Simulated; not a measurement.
Consider CdO (Monteponite, Fm-3m), space group Fm-3m.

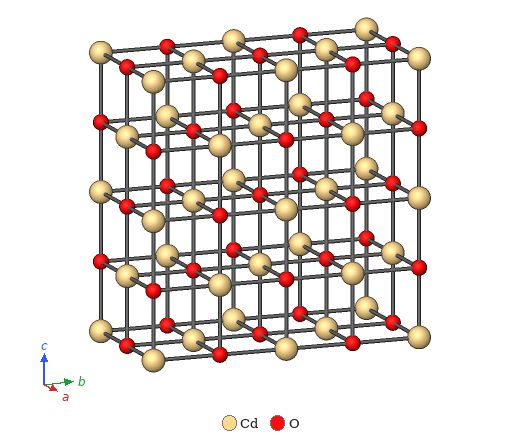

The structure (cadmium orange, oxygen red). 1×2×2 conventional cells are drawn. Some periodic images of atoms are drawn too.

```
Cd O
1.0
     0.00000    2.34509    2.34509
     2.34509    0.00000    2.34509
     2.34509    2.34509    0.00000
Cd O
1 1
Direct
  0.00000 0.00000 0.00000
  0.50000 0.50000 0.50000
```

Method: DFT PBEsol, scalar-relativistic, plane waves, PAW. Settings: cutoff 420 eV, 18×18×18 k-mesh, Methfessel-Paxton occupations, smearing width 0.2 eV. With no gap, or one that is small against the smearing, the frequencies hang on the k mesh and the smearing, most of all near Kohn anomalies. A semilocal functional can close a gap that the real compound would have, so the metallic treatment may be an artefact of the level.

Patterns of degenerate modes are one choice out of their space.

Q: Predict the vibrational modes at Γ.

2 atoms give 6 modes, of which three are translations at zero and 3 are optical. In the optical mode the centre of mass rests, so O takes the share M(Cd)/(M(O) + M(Cd)) = 88 % of the kinetic energy. The highest mode in this list at Γ lies at 253.2 cm⁻¹.

The modes at Γ (shares of kinetic energy by element, %):

```csv
mode,frequency (cm⁻¹),symmetry,Cd %,O %
1,0.0,acoustic,88,12
2,0.0,acoustic,88,12
3,0.0,acoustic,88,12
4,253.2,T1u,12,88
5,253.2,T1u,12,88
6,253.2,T1u,12,88
```

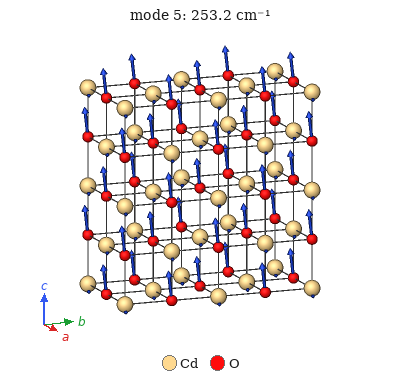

Displacement patterns of mode 5 at Γ; arrows are exaggerated. 1×2×2 conventional cells are drawn.

Cost of the run (DFPT phonons, PBEsol, CdO, 2 atoms, k-mesh 18×18×18, cutoff 420 eV): 16 s of wall time on 4 threads of Arm Neoverse V1, shared host.

[Logs are printed without paths, hosts, clocks, repeated set-up lines and the standing remarks that a program may print on its own settings, such as how far it seeks lower states.]

[Hosts, paths, dates, database ids (printed as entryN), source tags and the programs' standing remarks are cut or masked in the printed files.]
